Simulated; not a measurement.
# BaS: n-type power factor against doping

BaS (space group Fm3̄m, No. 225), with a = 6.429 Å, at 300 K. Bands from the unnamed code (PBE and spin–orbit coupling, 16 × 16 × 16 k-points) were interpolated to a fine mesh. The curves assume rigid bands and one relaxation time τ for all carriers. The cell was relaxed with the same functional.

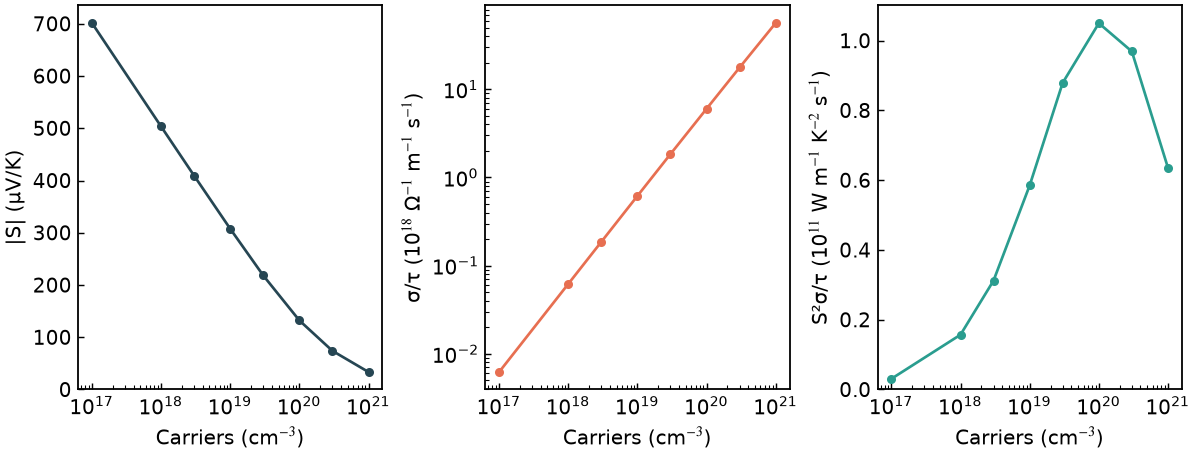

|S| falls with doping while the conductivity rises, so their combination S²σ has a best doping. Of the dopings shown, 10²⁰ cm⁻³ gives the largest S²σ/τ, 1.05 × 10¹¹ W m⁻¹ K⁻² s⁻¹, with |S| = 132 µV/K. To turn this into a power factor one needs τ, which these bands don't give: with τ = 10 fs it would be 10 µW cm⁻¹ K⁻². Whether the crystal can be doped that far is another question.

Values given without a source come from calculations.

Measured cost of this study's runs, whether or not they are used above (BaS, 2 atoms), all on 2 threads of Intel Xeon Platinum 8259CL at 2.50GHz (Skylake/Cascade Lake), shared host:

| program | run | level | k-mesh | cutoff | dense mesh | runs | wall time |
| --- | --- | --- | --- | --- | --- | --- | --- |
| unnamed code | SCF | PBE | 6×6×6 | 420 eV | – | 3 | 2.9 to 4.6 s each |
| unnamed code | cell relaxation | PBE | 8×8×8 | 420 eV | – | 2 | 2.2 to 7.7 s each |
| unnamed code | SCF, dense-mesh levels and bands, from a saved state | PBE | 8×8×8 | 420 eV | 18×18×18 | 1 | 4.4 s |
| unnamed code | SCF and states at listed k-points, from a saved state | PBE | 8×8×8 | 420 eV | – | 1 | 3.6 s |
| BoltzTraP2 | BoltzTraP2 interpolation and integration | PBE | – | – | 18×18×18 | 1 | 7.3 s |
| unnamed code | SCF and states at listed k-points | PBE | 6×6×6 | 420 eV | – | 6 | 1.1 to 1.7 s each |
| unnamed code | DFPT phonons | PBE | 8×8×8 | 420 eV | – | 1 | 25 s |
| unnamed code | SCF | PBE, spin-orbit | 8×8×8 | 420 eV | – | 1 | 5.6 s |
| unnamed code | SCF, dense-mesh levels and bands, from a saved state | PBE, spin-orbit | 8×8×8 | 420 eV | 16×16×16 | 1 | 33 s |
| unnamed code | SCF and states at listed k-points, from a saved state | PBE, spin-orbit | 8×8×8 | 420 eV | – | 1 | 32 s |
